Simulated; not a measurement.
**C2H5NO: one molecule under many settings**

Aim: run C2H5NO under a spread of inputs, and see what each costs and gives.

Program: an electronic-structure code, Gaussian basis. Level of theory: the settings change from run to run. These are calculated values, not measurements.

## 1. The relaxed structure

An earlier PBE0-D4 in a triple-zeta def2 set relaxation fixed the geometry.

SMILES `C/N=C/O`, 9 atoms, charge 0, spin multiplicity 1.

Atoms are counted from 1 here; the program's logs count them from 0.

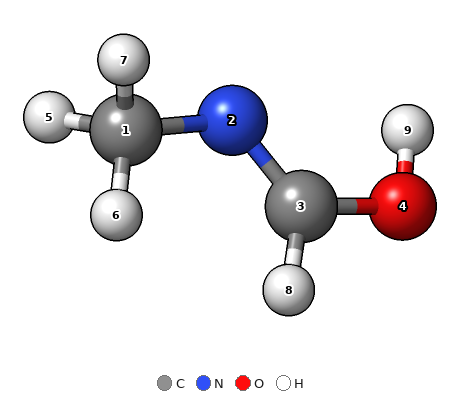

The structure; carbon grey, nitrogen blue, oxygen red, hydrogen white; atoms are numbered from 1 in the order of the file.

## 2. SPW92/def2-SVPD

Options: charge +1, multiplicity 2, coordinates scaled by 0.96.

in.yaml

```yaml
crystal:
  periodic: [false, false, false]
  atoms:
    - {symbol: C, position_ang: [0.561592, 0.896091, -0.700713]}
    - {symbol: N, position_ang: [0.211803, 0.214325, 0.448742]}
    - {symbol: C, position_ang: [-0.481971, -0.763141, 0.341920]}
    - {symbol: O, position_ang: [-0.859400, -1.462706, 1.352374]}
    - {symbol: H, position_ang: [1.607036, 0.928136, -0.787936]}
    - {symbol: H, position_ang: [0.167605, 0.470053, -1.582122]}
    - {symbol: H, position_ang: [0.229363, 1.889637, -0.636880]}
    - {symbol: H, position_ang: [-0.856337, -1.158573, -0.556596]}
    - {symbol: H, position_ang: [-0.494632, -1.058174, 2.104794]}
basis:
  gaussian: {orbitals: def2-SVPD}
total_charge: 1
magnetization: {spin_polarized: true, initial_magnetization: 1}
hamiltonian: {xc: {name: SPW92}}
output: {forces: true}
```

Started as:

```sh
dft run in.yaml --threads 2 --pin off --events-out ev --progress --plain --max-ram 4352MiB
```

Log:

```text
Functional definition: SPW92
  name "SPW92"
  cite "Dirac, Proc. Camb. Phil. Soc. 26, 376 (1930) doi:10.1017/S0305004100016108"
  cite "Slater, Phys. Rev. 81, 385 (1951) doi:10.1103/PhysRev.81.385"
  cite "Perdew & Wang, Phys. Rev. B 45, 13244 (1992) doi:10.1103/PhysRevB.45.13244"
  exchange = slater_x
  correlation = pw_c
1018 factors; their error is unknown
mean field evaluation 1: about -5616.7630 eV, gradient 5.9e1 eV
mean field evaluation 2: about -5591.6731 eV, gradient 9.5e1 eV
mean field evaluation 4: about -5629.8294 eV, gradient 1.6e1 eV
mean field evaluation 8: about -5630.5266 eV, gradient 9.7e0 eV
mean field evaluation 16: about -5630.9762 eV, gradient 2.7e-1 eV
mean field evaluation 32: about -5630.7594 eV, gradient 5.0e0 eV
mean field -5630.97653011 eV, -206.9345706685 hartree, gradient 2.0e-5 eV, S^2 0.751895; 6 other end points of the search recorded, 0 dependent functions left out
the calculation of the forces begins
reference -5630.97656893 eV, -206.9345720953 hartree; 16, 15 occupied and 107, 108 virtual orbitals, 1018 factors
Total energy: -5630.97656893 eV, -206.9345720953 hartree
Atom 0 at     0.561592     0.896091    -0.700713 Å, force     0.424008    -0.611629     1.934376 eV/Å
Atom 1 at     0.211803     0.214325     0.448742 Å, force     4.164221     4.608412    -1.155932 eV/Å
Atom 2 at    -0.481971    -0.763141     0.341920 Å, force    -3.697348    -5.182762     1.711103 eV/Å
Atom 3 at    -0.859400    -1.462706     1.352374 Å, force    -1.622236    -1.442377    -1.610541 eV/Å
Atom 4 at     1.607036     0.928136    -0.787936 Å, force     2.409746     0.410576     0.059707 eV/Å
Atom 5 at     0.167605     0.470053    -1.582122 Å, force    -1.418204    -0.748873    -1.801199 eV/Å
Atom 6 at     0.229363     1.889637    -0.636880 Å, force    -0.857709     2.840528    -0.168900 eV/Å
Atom 7 at    -0.856337    -1.158573    -0.556596 Å, force    -0.457256    -0.929422    -2.303872 eV/Å
Atom 8 at    -0.494632    -1.058174     2.104794 Å, force     1.054777     1.055547     3.335258 eV/Å
Dipole moment:     0.080826     0.267239    -0.219933 e Å
```

Run time: 2.2 s. Hardware: 2 threads of Intel Xeon 6975P-C, shared host.

Largest force 6.592 eV/Å, ⟨S²⟩ 0.752.

## 3. wB97X-V/6-31G

in.yaml

```yaml
crystal:
  periodic: [false, false, false]
  atoms:
    - {symbol: C, position_ang: [0.584992, 0.933428, -0.729909]}
    - {symbol: N, position_ang: [0.220629, 0.223256, 0.467440]}
    - {symbol: C, position_ang: [-0.502053, -0.794938, 0.356166]}
    - {symbol: O, position_ang: [-0.895209, -1.523652, 1.408723]}
    - {symbol: H, position_ang: [1.673996, 0.966809, -0.820767]}
    - {symbol: H, position_ang: [0.174588, 0.489639, -1.648043]}
    - {symbol: H, position_ang: [0.238920, 1.968372, -0.663417]}
    - {symbol: H, position_ang: [-0.892018, -1.206847, -0.579788]}
    - {symbol: H, position_ang: [-0.515242, -1.102265, 2.192494]}
basis:
  gaussian: {orbitals: 6-31G}
hamiltonian: {xc: {name: wB97X-V}}
output: {forces: true}
```

The command is unchanged.

Log:

```text
Functional definition: wB97X-V
  name "wB97X-V"
  cite "Mardirossian & Head-Gordon, Phys. Chem. Chem. Phys. 16, 9904 (2014) doi:10.1039/C3CP54374A"
  cite "Becke, J. Chem. Phys. 107, 8554 (1997) doi:10.1063/1.475007"
  cite "Vydrov & Van Voorhis, J. Chem. Phys. 133, 244103 (2010) doi:10.1063/1.3521275"
  parameter omega = 0.3/bohr
  parameter cx = 0.167
  parameter cx1 = 0.603
  parameter cx2 = 1.194
  parameter css0 = 0.556
  parameter css1 = -0.257
  parameter cos0 = 1.219
  parameter cos1 = -1.850
  parameter b = 6.0
  parameter c = 0.01
  exchange = spin_sum(e_x_unif_sr(omega)*poly(b97_u_x, 1 - cx, cx1, cx2)) + cx*exact_x_sr(omega) + exact_x_lr(omega)
  correlation = spin_sum(e_c_pw_same_spin*poly(b97_u_same, css0, css1))
      + integral(e_c_pw_opposite_spin*poly(b97_u_opposite, cos0, cos1)) + vv10(b, c)
621 factors; integrals over basis functions are off by at most 2.2e-4 eV
221 factors; integrals over basis functions are off by at most 3.6e-6 eV
mean field evaluation 1: about -5684.4731 eV, gradient 4.1e1 eV
mean field evaluation 2: about -5684.9899 eV, gradient 4.0e1 eV
mean field evaluation 4: about -5687.9561 eV, gradient 2.5e0 eV
mean field evaluation 8: about -5687.9560 eV, gradient 1.2e-1 eV
mean field -5687.95610231 eV, -209.0285313248 hartree, gradient 4.5e-5 eV, S^2 0.000000; 0 other end points of the search recorded, 0 dependent functions left out
the calculation of the forces begins
reference -5687.95610127 eV, -209.0285312865 hartree; 16, 16 occupied and 30, 30 virtual orbitals, 621 factors
Total energy: -5687.95610127 eV, -209.0285312865 hartree
Atom 0 at     0.584992     0.933428    -0.729909 Å, force     0.381479     0.627626    -0.515190 eV/Å
Atom 1 at     0.220629     0.223256     0.467440 Å, force     0.489583     0.613745     0.559504 eV/Å
Atom 2 at    -0.502053    -0.794938     0.356166 Å, force    -0.588994    -0.609099    -1.497112 eV/Å
Atom 3 at    -0.895209    -1.523652     1.408723 Å, force    -0.401107    -0.684329     0.696923 eV/Å
Atom 4 at     1.673996     0.966809    -0.820767 Å, force     0.072852    -0.011430    -0.020344 eV/Å
Atom 5 at     0.174588     0.489639    -1.648043 Å, force    -0.036920    -0.037956    -0.095592 eV/Å
Atom 6 at     0.238920     1.968372    -0.663417 Å, force    -0.037962     0.065936    -0.008191 eV/Å
Atom 7 at    -0.892018    -1.206847    -0.579788 Å, force     0.017130     0.014723     0.063469 eV/Å
Atom 8 at    -0.515242    -1.102265     2.192494 Å, force     0.103939     0.020783     0.816533 eV/Å
Dipole moment:     0.056727     0.116686    -0.225614 e Å
```

Run time: 1.5 s. Hardware: 2 threads of Intel Xeon 6975P-C, shared host.

Largest force 1.720 eV/Å, dipole 1.25 D.

## 4. wB97M-V/def2-mTZVP

Options: coordinates scaled by 0.92.

in.yaml

```yaml
crystal:
  periodic: [false, false, false]
  atoms:
    - {symbol: C, position_ang: [0.538192, 0.858754, -0.671517]}
    - {symbol: N, position_ang: [0.202978, 0.205395, 0.430045]}
    - {symbol: C, position_ang: [-0.461889, -0.731343, 0.327673]}
    - {symbol: O, position_ang: [-0.823592, -1.401760, 1.296025]}
    - {symbol: H, position_ang: [1.540076, 0.889464, -0.755105]}
    - {symbol: H, position_ang: [0.160621, 0.450468, -1.516200]}
    - {symbol: H, position_ang: [0.219806, 1.810902, -0.610344]}
    - {symbol: H, position_ang: [-0.820657, -1.110299, -0.533405]}
    - {symbol: H, position_ang: [-0.474023, -1.014084, 2.017095]}
basis:
  gaussian: {orbitals: def2-mTZVP}
hamiltonian: {xc: {name: wB97M-V}}
output: {forces: true}
```

The command is unchanged.

Log:

```text
Functional definition: wB97M-V
  name "wB97M-V"
  cite "Mardirossian & Head-Gordon, J. Chem. Phys. 144, 214110 (2016) doi:10.1063/1.4952647"
  cite "Becke, J. Chem. Phys. 107, 8554 (1997) doi:10.1063/1.475007"
  cite "Vydrov & Van Voorhis, J. Chem. Phys. 133, 244103 (2010) doi:10.1063/1.3521275"
  # Of w^i u^j: cxij and so on, Table III.
  parameter omega = 0.3/bohr
  parameter cx = 0.15
  parameter cx01 = 1.007
  parameter cx10 = 0.259
  parameter css00 = 0.443
  parameter css04 = -1.437
  parameter css10 = -4.535
  parameter css20 = -3.390
  parameter css43 = 4.278
  parameter cos00 = 1.000
  parameter cos10 = 1.358
  parameter cos20 = 2.924
  parameter cos21 = -8.812
  parameter cos60 = -1.390
  parameter cos61 = 9.142
  parameter b = 6.0
  parameter c = 0.01
  gx(w, u) = 1 - cx + cx01*u + cx10*w
  gss(w, u) = css00 + css04*u^4 + css10*w + css20*w^2 + css43*w^4*u^3
  gos(w, u) = cos00 + cos10*w + (cos20 + cos21*u)*w^2 + (cos60 + cos61*u)*w^6
  exchange = spin_sum(e_x_unif_sr(omega)*gx(b97_w, b97_u_x)) + cx*exact_x_sr(omega) + exact_x_lr(omega)
  correlation = spin_sum(e_c_pw_mod_same_spin*gss(b97_w, b97_u_same))
      + integral(e_c_pw_mod_opposite_spin*gos(b97_w_opposite, b97_u_opposite)) + vv10(b, c)
896 factors; integrals over basis functions are off by at most 9.9e-4 eV
254 factors; integrals over basis functions are off by at most 1.3e-5 eV
mean field evaluation 1: about -5683.5692 eV, gradient 5.7e1 eV
mean field evaluation 2: about -5685.6135 eV, gradient 4.7e1 eV
mean field evaluation 4: about -5689.5200 eV, gradient 2.5e0 eV
mean field evaluation 8: about -5689.5314 eV, gradient 1.6e-1 eV
mean field evaluation 16: about -5689.5315 eV, gradient 2.0e-5 eV
mean field -5689.53149161 eV, -209.0864258136 hartree, gradient 2.0e-5 eV, S^2 0.000000; 0 other end points of the search recorded, 0 dependent functions left out
the calculation of the forces begins
reference -5689.53153084 eV, -209.0864272553 hartree; 16, 16 occupied and 80, 80 virtual orbitals, 896 factors
Total energy: -5689.53153084 eV, -209.0864272553 hartree
Atom 0 at     0.538192     0.858754    -0.671517 Å, force     0.740619     1.263572    -1.287963 eV/Å
Atom 1 at     0.202978     0.205395     0.430045 Å, force     4.708302     6.014261     4.669071 eV/Å
Atom 2 at    -0.461889    -0.731343     0.327673 Å, force    -2.982446    -3.843259    -2.743743 eV/Å
Atom 3 at    -0.823592    -1.401760     1.296025 Å, force    -4.449171    -6.690466     2.003459 eV/Å
Atom 4 at     1.540076     0.889464    -0.755105 Å, force     3.761885     0.297264    -0.557156 eV/Å
Atom 5 at     0.160621     0.450468    -1.516200 Å, force    -1.325663    -1.395638    -3.207204 eV/Å
Atom 6 at     0.219806     1.810902    -0.610344 Å, force    -1.061676     3.663784    -0.028294 eV/Å
Atom 7 at    -0.820657    -1.110299    -0.533405 Å, force    -1.304052    -1.321716    -3.483674 eV/Å
Atom 8 at    -0.474023    -1.014084     2.017095 Å, force     1.912201     2.012198     4.635503 eV/Å
Dipole moment:    -0.008577     0.008172    -0.130486 e Å
```

Wall time 2.5 s (2 threads of Intel Xeon 6975P-C, shared host); peak memory 0.25 GiB.

Largest force 8.952 eV/Å, dipole 0.63 D.

## 5. r2SCAN/pcseg-2

Set apart from the defaults: multiplicity 3, a grid of angular degree 11, D3(BJ) dispersion.

in.yaml

```yaml
crystal:
  periodic: [false, false, false]
  atoms:
    - {symbol: C, position_ang: [0.584992, 0.933428, -0.729909]}
    - {symbol: N, position_ang: [0.220629, 0.223256, 0.467440]}
    - {symbol: C, position_ang: [-0.502053, -0.794938, 0.356166]}
    - {symbol: O, position_ang: [-0.895209, -1.523652, 1.408723]}
    - {symbol: H, position_ang: [1.673996, 0.966809, -0.820767]}
    - {symbol: H, position_ang: [0.174588, 0.489639, -1.648043]}
    - {symbol: H, position_ang: [0.238920, 1.968372, -0.663417]}
    - {symbol: H, position_ang: [-0.892018, -1.206847, -0.579788]}
    - {symbol: H, position_ang: [-0.515242, -1.102265, 2.192494]}
basis:
  gaussian: {orbitals: pcseg-2, final_grid: {core_spheres: 5, valence_spheres: 4, degree: 11}}
magnetization: {spin_polarized: true, initial_magnetization: 2}
hamiltonian: {xc: {name: r2SCAN}, dispersion: d3bj}
output: {forces: true}
```

Launched as before.

Log:

```text
Warning: the engine holds no damping parameters fitted to this dispersion correction and functional, so the run takes those fitted to r2scan beside the three-body term, which d3bj leaves out (hamiltonian.dispersion, under Limitations)
Functional definition: r2SCAN
  name "r2SCAN"
  cite "Furness, Kaplan, Ning, Perdew & Sun, J. Phys. Chem. Lett. 11, 8208 (2020) doi:10.1021/acs.jpclett.0c02405"
  cite "Furness, Kaplan, Ning, Perdew & Sun, J. Phys. Chem. Lett. 11, 9248 (2020) doi:10.1021/acs.jpclett.0c03077"
  parent r2scan
  parameter k0 = 0.174
  parameter k1 = 0.065
  parameter a1 = 4.9479
  exchange = r2scan_x(k0 = k0, k1 = k1, a1 = a1)
  correlation = r2scan_c
886 factors; their error is unknown
mean field evaluation 1: about -5677.3558 eV, gradient 4.5e1 eV
mean field evaluation 2: about -5657.2487 eV, gradient 7.2e1 eV
mean field evaluation 4: about -5686.1812 eV, gradient 9.2e0 eV
mean field evaluation 8: about -5686.5092 eV, gradient 1.7e-1 eV
mean field evaluation 16: about -5686.5226 eV, gradient 9.1e-4 eV
mean field evaluation 32: about -5685.9528 eV, gradient 8.5e0 eV
mean field -5686.52261800 eV, -208.9758517482 hartree, gradient 3.3e-5 eV, S^2 2.011534; 3 other end points of the search recorded, 0 dependent functions left out
the calculation of the forces begins
reference -5686.52263128 eV, -208.9758522360 hartree; 17, 15 occupied and 173, 175 virtual orbitals, 886 factors
Total energy: -5686.55837631 eV, -208.9771658418 hartree
Atom 0 at     0.584992     0.933428    -0.729909 Å, force    -0.501220    -0.802167     0.535857 eV/Å
Atom 1 at     0.220629     0.223256     0.467440 Å, force     6.725821     9.402764     1.502229 eV/Å
Atom 2 at    -0.502053    -0.794938     0.356166 Å, force    -6.520254    -8.684199    -4.202239 eV/Å
Atom 3 at    -0.895209    -1.523652     1.408723 Å, force     0.060859    -0.152690     1.527516 eV/Å
Atom 4 at     1.673996     0.966809    -0.820767 Å, force     0.149700     0.114708     0.022089 eV/Å
Atom 5 at     0.174588     0.489639    -1.648043 Å, force    -0.032279    -0.073669     0.174077 eV/Å
Atom 6 at     0.238920     1.968372    -0.663417 Å, force     0.060087     0.177293     0.031970 eV/Å
Atom 7 at    -0.892018    -1.206847    -0.579788 Å, force     0.055440     0.031006     0.308299 eV/Å
Atom 8 at    -0.515242    -1.102265     2.192494 Å, force     0.001845    -0.013046     0.100203 eV/Å
Dipole moment:     0.152441     0.232077    -0.086890 e Å
```

Run time: 4 s. Hardware: 2 threads of Intel Xeon 6975P-C, shared host; peak memory 0.36 GiB.

Largest force 11.658 eV/Å, dipole 1.40 D, ⟨S²⟩ 2.012.

## 6. wB97M-V/6-31++G**

This run has relativity set to none.

in.yaml: that of step 5 with these lines changed.

```diff
@@ -13,5 +13,4 @@
 basis:
-  gaussian: {orbitals: pcseg-2, final_grid: {core_spheres: 5, valence_spheres: 4, degree: 11}}
-magnetization: {spin_polarized: true, initial_magnetization: 2}
-hamiltonian: {xc: {name: r2SCAN}, dispersion: d3bj}
+  gaussian: {orbitals: "6-31++G**"}
+hamiltonian: {xc: {name: wB97M-V}, pseudopotentials: {relativity: none}}
 output: {forces: true}
```

The command is unchanged.

Log:

```text
Functional definition: wB97M-V
  name "wB97M-V"
  cite "Mardirossian & Head-Gordon, J. Chem. Phys. 144, 214110 (2016) doi:10.1063/1.4952647"
  cite "Becke, J. Chem. Phys. 107, 8554 (1997) doi:10.1063/1.475007"
  cite "Vydrov & Van Voorhis, J. Chem. Phys. 133, 244103 (2010) doi:10.1063/1.3521275"
  # Of w^i u^j: cxij and so on, Table III.
  parameter omega = 0.3/bohr
  parameter cx = 0.15
  parameter cx01 = 1.007
  parameter cx10 = 0.259
  parameter css00 = 0.443
  parameter css04 = -1.437
  parameter css10 = -4.535
  parameter css20 = -3.390
  parameter css43 = 4.278
  parameter cos00 = 1.000
  parameter cos10 = 1.358
  parameter cos20 = 2.924
  parameter cos21 = -8.812
  parameter cos60 = -1.390
  parameter cos61 = 9.142
  parameter b = 6.0
  parameter c = 0.01
  gx(w, u) = 1 - cx + cx01*u + cx10*w
  gss(w, u) = css00 + css04*u^4 + css10*w + css20*w^2 + css43*w^4*u^3
  gos(w, u) = cos00 + cos10*w + (cos20 + cos21*u)*w^2 + (cos60 + cos61*u)*w^6
  exchange = spin_sum(e_x_unif_sr(omega)*gx(b97_w, b97_u_x)) + cx*exact_x_sr(omega) + exact_x_lr(omega)
  correlation = spin_sum(e_c_pw_mod_same_spin*gss(b97_w, b97_u_same))
      + integral(e_c_pw_mod_opposite_spin*gos(b97_w_opposite, b97_u_opposite)) + vv10(b, c)
961 factors; integrals over basis functions are off by at most 1.3e-3 eV
256 factors; integrals over basis functions are off by at most 1.8e-5 eV
mean field evaluation 1: about -5684.7822 eV, gradient 5.1e1 eV
mean field evaluation 2: about -5685.6633 eV, gradient 4.9e1 eV
mean field evaluation 4: about -5690.2120 eV, gradient 2.7e0 eV
mean field evaluation 8: about -5690.2267 eV, gradient 2.0e-1 eV
mean field evaluation 16: about -5690.2268 eV, gradient 2.9e-5 eV
mean field -5690.22681680 eV, -209.1119785430 hartree, gradient 2.9e-5 eV, S^2 0.000000; 0 other end points of the search recorded, 0 dependent functions left out
the calculation of the forces begins
reference -5690.22690908 eV, -209.1119819344 hartree; 16, 16 occupied and 90, 90 virtual orbitals, 961 factors
Total energy: -5690.22690908 eV, -209.1119819344 hartree
Atom 0 at     0.584992     0.933428    -0.729909 Å, force     0.117017     0.216003    -0.307470 eV/Å
Atom 1 at     0.220629     0.223256     0.467440 Å, force     0.230938     0.265491     0.416801 eV/Å
Atom 2 at    -0.502053    -0.794938     0.356166 Å, force    -0.200970    -0.217920    -0.447069 eV/Å
Atom 3 at    -0.895209    -1.523652     1.408723 Å, force    -0.167902    -0.282194     0.264331 eV/Å
Atom 4 at     1.673996     0.966809    -0.820767 Å, force     0.026635    -0.011703    -0.002775 eV/Å
Atom 5 at     0.174588     0.489639    -1.648043 Å, force    -0.018784    -0.019447    -0.047941 eV/Å
Atom 6 at     0.238920     1.968372    -0.663417 Å, force    -0.020208     0.021013     0.002361 eV/Å
Atom 7 at    -0.892018    -1.206847    -0.579788 Å, force    -0.008753    -0.008490    -0.025031 eV/Å
Atom 8 at    -0.515242    -1.102265     2.192494 Å, force     0.042027     0.037246     0.146793 eV/Å
Dipole moment:     0.018984     0.058547    -0.199787 e Å
```

Run time: 3.2 s. Hardware: 2 threads of Intel Xeon 6975P-C, shared host; peak memory 0.27 GiB.

Largest force 0.545 eV/Å, dipole 1.00 D.

## 7. B97/6-31G*

Options: finite nuclei.

in.yaml: that of step 6 with these lines changed.

```diff
@@ -13,4 +13,4 @@
 basis:
-  gaussian: {orbitals: "6-31++G**"}
-hamiltonian: {xc: {name: wB97M-V}, pseudopotentials: {relativity: none}}
+  gaussian: {orbitals: "6-31G*", nuclear_model: gaussian}
+hamiltonian: {xc: {name: B97}}
 output: {forces: true}
```

Same command.

Log:

```text
Functional definition: B97
  name "B97"
  cite "Becke, J. Chem. Phys. 107, 8554 (1997) doi:10.1063/1.475007"
  parameter cx = 0.1943
  parameter cx0 = 0.8094
  parameter cx1 = 0.5073
  parameter cx2 = 0.7481
  parameter css0 = 0.1737
  parameter css1 = 2.3487
  parameter css2 = -2.4868
  parameter cos0 = 0.9454
  parameter cos1 = 0.7471
  parameter cos2 = -4.5961
  exchange = spin_sum(e_x_unif_s*poly(b97_u_x, cx0, cx1, cx2)) + cx*exact_x
  correlation = spin_sum(e_c_pw_same_spin*poly(b97_u_same, css0, css1, css2))
      + integral(e_c_pw_opposite_spin*poly(b97_u_opposite, cos0, cos1, cos2))
713 factors; integrals over basis functions are off by at most 6.1e-4 eV
mean field evaluation 1: about -5684.4476 eV, gradient 5.2e1 eV
mean field evaluation 2: about -5679.2281 eV, gradient 7.1e1 eV
mean field evaluation 4: about -5689.9948 eV, gradient 3.8e0 eV
mean field evaluation 8: about -5690.0144 eV, gradient 2.7e-1 eV
mean field -5690.01456430 eV, -209.1041784078 hartree, gradient 8.8e-5 eV, S^2 0.000000; 0 other end points of the search recorded, 0 dependent functions left out
the calculation of the forces begins
reference -5690.01457788 eV, -209.1041789066 hartree; 16, 16 occupied and 54, 54 virtual orbitals, 713 factors
Total energy: -5690.01457788 eV, -209.1041789066 hartree
Atom 0 at     0.584992     0.933428    -0.729909 Å, force     0.043528     0.088862    -0.168361 eV/Å
Atom 1 at     0.220629     0.223256     0.467440 Å, force     0.491691     0.634647     0.445553 eV/Å
Atom 2 at    -0.502053    -0.794938     0.356166 Å, force    -0.329528    -0.424416    -0.305272 eV/Å
Atom 3 at    -0.895209    -1.523652     1.408723 Å, force    -0.345466    -0.507790     0.080517 eV/Å
Atom 4 at     1.673996     0.966809    -0.820767 Å, force     0.185337     0.007069    -0.031360 eV/Å
Atom 5 at     0.174588     0.489639    -1.648043 Å, force    -0.045454    -0.034671    -0.194331 eV/Å
Atom 6 at     0.238920     1.968372    -0.663417 Å, force    -0.059939     0.178274    -0.004463 eV/Å
Atom 7 at    -0.892018    -1.206847    -0.579788 Å, force    -0.087957    -0.113559    -0.078749 eV/Å
Atom 8 at    -0.515242    -1.102265     2.192494 Å, force     0.147788     0.171582     0.256466 eV/Å
Dipole moment:     0.014408     0.040924    -0.129320 e Å
```

Run time: 1.2 s. Hardware: 2 threads of Intel Xeon 6975P-C, shared host.

Largest force 0.918 eV/Å, dipole 0.66 D.

[end of part 1 of 2]
